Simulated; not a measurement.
**TlFeCuSe₂ (charge −0.1): single-point calculation (part 1 of 3)**

- system: TlFeCuSe₂ (I-4m2, 5 atoms in the cell, total charge −0.1)
- method: DFT r2SCAN, scalar-relativistic, plane waves, PAW, spin-polarised

The structure derives from a Materials Project entry. Figures and captions count atoms from 1; the log counts them from 0 in places.

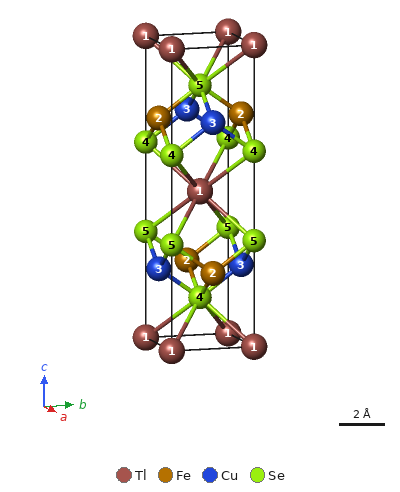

Fig. 1: The structure as given in the input (ball-and-stick view of the cell 2 times as large as that of the calculation, set on its symmetry axes, seen slightly off an axis; atoms are numbered from 1 in the order of the input). An atom can appear more than once, as a periodic image. Near neighbours in the periodic cell (some may lie outside the picture): Tl has 8 Se at 3.44 Å; Fe has 4 Se at 2.41 Å; Cu has 4 Se at 2.41 Å; Se has 2 Cu at 2.41 Å, 2 Fe at 2.41 Å and 4 Tl at 3.44 Å.

Key numbers:

- outcome: converged
- space group (tolerance 0.01 Å): I-4m2 (119)
- electrons treated: 80.100
- free energy: −33532.4008 eV
- Fermi energy: 11.106 eV
- gap on the k-point mesh: none (metallic)
- net moment of the cell: 3.90 μB
- integrated absolute moment: 4.00 μB
- pressure: 4.69 GPa
- largest force (length of the vector): 1.021 eV/Å
- hardware: 2 threads of Intel Xeon @ 2.50GHz (Skylake/Cascade Lake), 189 GiB of memory available, shared host
- wall time: 8.9 min (CPU time 17 min)
- peak memory: 1.6 GiB

Remarks:

Notes on the run: the search outside the symmetry group is no proof of a minimum; the state was not tested for a lower one. The cell is charged and computed with a neutralising background, so its energy and pressure depend on the cell and aren't those of a real crystal. Spin–orbit coupling is left out, which matters for Tl.

Input file:
```yaml
crystal:
  lattice:
    - [0.0, -3.905406, 0.0]
    - [3.905406, 0.0, 0.0]
    - [-1.952703, 1.952703, 6.9147]
  atoms:
    - { symbol: Tl, position: [0.0, 0.0, 0.0], spin: 0.02 }
    - { symbol: Fe, position: [0.75, 0.25, 0.5], spin: 3.22 }
    - { symbol: Cu, position: [0.25, 0.75, 0.5], spin: 0.16 }
    - { symbol: Se, position: [0.648259, 0.648259, 0.296518], spin: 0.14 }
    - { symbol: Se, position: [0.351741, 0.351741, 0.703482], spin: 0.14 }
magnetization:
  spin_polarized: true
total_charge: -0.1
basis:
  ecutwfc: 500
  fft_grid_basis: typed
kpoints:
  mp_grid: { grid: [8, 8, 8] }
hamiltonian:
  xc: r2scan
  pseudopotentials: { kind: paw }
scf:
  occupations: { method: gaussian, width: 0.05 }
output:
  forces: true
  stress: true
  eigenvalues: true
  bader: true
  write_density: true
  volumetric_format: npy
  populations: true
```

Launched with:
```bash
dft run input.yaml --threads 2 --pin off --max-ram 4096MiB --backend cpu --events-out ev --progress --plain --runs-dir out
```

Log:
```
Engine: dft, x86_64-unknown-linux-gnu
Pseudopotentials: kind: paw
Pseudopotential: Tl, paw, valence charge 13, recommended cutoff 500 eV (meta_gga), Tl.paw
Pseudopotential: Fe, paw, valence charge 16, recommended cutoff 500 eV (meta_gga), Fe.paw
Pseudopotential: Cu, paw, valence charge 19, recommended cutoff 500 eV (meta_gga), Cu.paw
Pseudopotential: Se, paw, valence charge 16, recommended cutoff 500 eV (meta_gga), Se.paw
Functional definition: r2SCAN
  parameter k0 = 0.174
  parameter k1 = 0.065
  parameter a1 = 4.9479
  exchange = r2scan_x(k0 = k0, k1 = k1, a1 = a1)
  correlation = r2scan_c
Crystal: 5 atoms, lattice volume = 105.464 Å³
Basis set: ecut = 500 eV, 2657 PW (Γ), exchange–correlation on 120×120×240 points (64 copies of the dense FFT grid, shifted against one another)
Bands: 51, of which v1, the nominal top of the filled ones, is band 40 counted from 1 (39 counted from 0)
Symmetry: 8 space group operations
Space group: I-4m2 (ITA 119), of the structure as read, at distance tolerance 4.7e-5 Å
Magnetic group: BNS 119.315 (UNI 975), of the structure as read, at distance tolerance 4.7e-5 Å
k-points: 59 of 512 (time reversal used)
Non-local potential: Tl, projectors of the file, l = 0: 2, l = 1: 2, l = 2: 2, l = 3: 1
Non-local potential: Fe, projectors of the file, l = 0: 3, l = 1: 2, l = 2: 3, l = 3: 1
Non-local potential: Cu, projectors of the file, l = 0: 3, l = 1: 2, l = 2: 3, l = 3: 1
Non-local potential: Se, projectors of the file, l = 0: 2, l = 1: 2, l = 2: 3, l = 3: 1
PAW form: soft (Blöchl's): semilocal exchange-correlation on the pseudo side does not see the compensation charge
PAW frozen core: Tl, regenerated for the run's functional (the file was generated under x = pbe(κ = 0.804, μ = 0.2195149727645171), c = pbe(β = 0.06672455060314922))
PAW frozen core: Fe, regenerated for the run's functional (the file was generated under x = pbe(κ = 0.804, μ = 0.2195149727645171), c = pbe(β = 0.06672455060314922))
PAW frozen core: Cu, regenerated for the run's functional (the file was generated under x = pbe(κ = 0.804, μ = 0.2195149727645171), c = pbe(β = 0.06672455060314922))
PAW frozen core: Se, regenerated for the run's functional (the file was generated under x = pbe(κ = 0.804, μ = 0.2195149727645171), c = pbe(β = 0.06672455060314922))
PAW one-centre angular grid: Tl, 590 points (default); XC on 160 Gauss nodes
PAW one-centre angular grid: Fe, 590 points (default); XC on 160 Gauss nodes
PAW one-centre angular grid: Cu, 590 points (default); XC on 160 Gauss nodes
PAW one-centre angular grid: Se, 590 points (default); XC on 160 Gauss nodes
Initial density: superposition of atomic densities (chi_scale 0.1, normalization cell, long waves kept (reshape's long-wave potential 0.18 eV rms))
Starting moments: Σ|m| = 3.68 μB on 5 of 5 sites
Initial wavefunctions: pseudopotential atomic-orbital guess
Functional: x = r2scan, c = r2scan; τ floored in thin density (d = 2e-4 eV/Å³)
```
